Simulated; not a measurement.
This input was run:

```yaml
crystal:
  lattice:
    - [4.1328681392, 0.0, 0.0]
    - [-2.0664340696, 3.5791687991, 0.0]
    - [0.0, 0.0, 5.008752]
  atoms:
    - { symbol: Ge, position: [0.3333333333, 0.6666666667, 0.75] }
    - { symbol: Ge, position: [0.6666666667, 0.3333333333, 0.25] }
    - { symbol: Fe, position: [0.3333333333, 0.6666666667, 0.25], spin: 3.0 }
    - { symbol: Fe, position: [0.6666666667, 0.3333333333, 0.75], spin: 3.0 }
    - { symbol: Fe, position: [0.0, 0.0, 0.5], spin: 3.0 }
    - { symbol: Fe, position: [0.0, 0.0, 0.0], spin: 3.0 }
kpoints:
  mp_grid: { grid: [8, 8, 6] }
  band_path:
    path:
      - [0.0, 0.0, 0.0]
      - [0.5, 0.0, 0.0]
      - [0.3333333333, 0.3333333333, 0.0]
      - [0.0, 0.0, 0.0]
      - [0.0, 0.0, 0.5]
      - [0.5, 0.0, 0.5]
      - [0.3333333333, 0.3333333333, 0.5]
      - [0.0, 0.0, 0.5]
    npoints: 10
scf:
  occupations: { method: fermi_dirac, width: 0.05 }
hamiltonian:
  xc: r2scan
  pseudopotentials: { kind: all_electron, lapw: { basis_error: 0.002 } }
magnetization:
  spin_polarized: true
output:
  forces: true
  stress: true
  eigenvalues: true
```

System: Fe$_{2}$Ge, space group P6_3/mmc, 6 atoms in the cell.

Method: r2SCAN, all-electron LAPW, collinear spin, ferromagnetic start, no spin-orbit coupling, 8×8×6 k mesh, Fermi-Dirac smearing of 0.05 eV.

What will the band structure look like? The path is Γ–M–K–Γ–A–L–H–A.

A metal: bands cross the Fermi level along this path. Bands cross the Fermi level on every line of the path. At Γ the nearest levels lie 0.62 eV below and 0.08 eV above the Fermi level.

The run ends ferromagnetic, with 9.63 μB a cell. The magnetic state is the one that this start led to; another may lie lower. The cell is a database's computed one. Bands are joined in order of energy, so crossings between the computed points show as kinks or gaps.

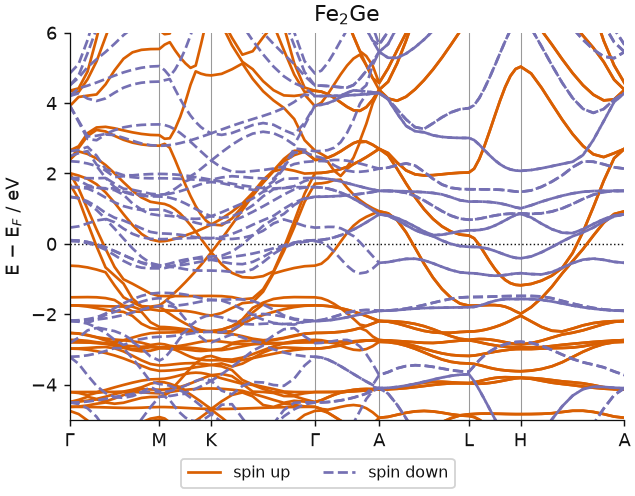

Band structure. Energies are counted from the Fermi level. The path runs straight from each named point to the next.

Timing: the r2SCAN band structure behind this (6 atoms in its input) took 3.6 min of wall time on 4 threads of Intel Xeon at 2.5 GHz (Skylake/Cascade Lake), with a peak memory of 1.5 GiB. Command: `dft run input.yaml --threads 4 --pin off --max-ram 14336MiB --backend cpu --events-out ev --progress --plain --runs-dir out`. The host was shared, so the time is rough. The program was a development build.
